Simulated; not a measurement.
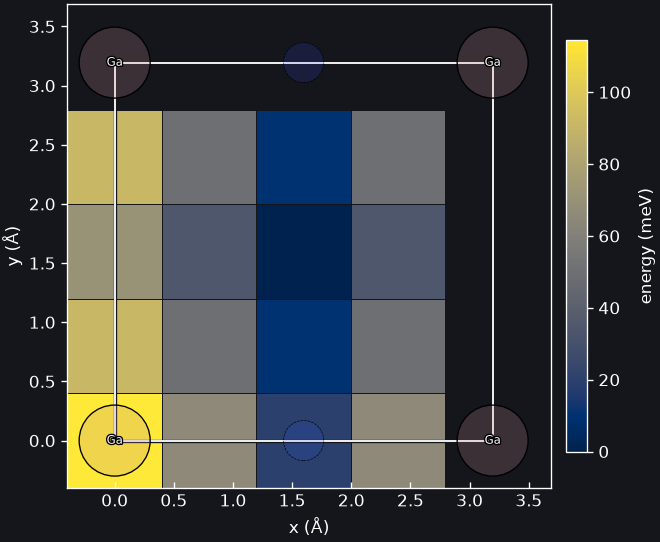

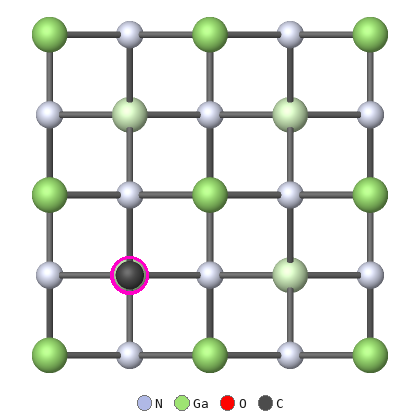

Energy landscape of CO on a GaN(100) slab cut from the F-43m phase, its upper half relaxed before the scan (24 atoms of substrate and one adsorbate in a 2 × 2 cell). CO (O end down) is moved over the surface cell at a fixed height above a rigid substrate; the origin of the map has the adsorbate above Ga21; the height is held at 2.90 Å. Places are given modulo a cell vector. The map is drawn in real space over the plane of the surface. The grid has 4 × 4 points; 9 points were computed and 7 follow by symmetry. Places are given in fractions of the 1 × 1 surface cell. Energies are in meV, from the lowest grid point. At a fixed height the lowest place need not be the adsorption site. All numbers below come from DFT PBE+D3(BJ), scalar-relativistic, plane waves, PAW. Settings: cutoff 420 eV, k-mesh 4×4×1, gaussian smearing 0.05 eV, no spin polarisation.

The picture shows one coloured cell a grid point, labelled circles for the atoms of the top layer and small ones for the second layer, the outline of one cell of the plane. The second picture is the structure at the lowest point; rings mark the moved atoms.

### Describe this landscape.

The lowest grid point is at a fourfold hollow over a third-layer Ga atom, (2/4, 2/4) of the cell vectors. The highest grid point, the top site over a surface Ga atom, (0/4, 0/4) of the cell vectors, lies 114 meV above the lowest.

The values on the grid:

```tsv
second ↓, first →	0/4	1/4	2/4	3/4
3/4	91	49	10	49
2/4	70	34	0	34
1/4	91	49	10	49
0/4	114	65	20	65
```

Time for the 9 points that were run: 12 min on 4 threads of Arm Neoverse V2, with other jobs on the host.

PAW datasets: the set soft_1.
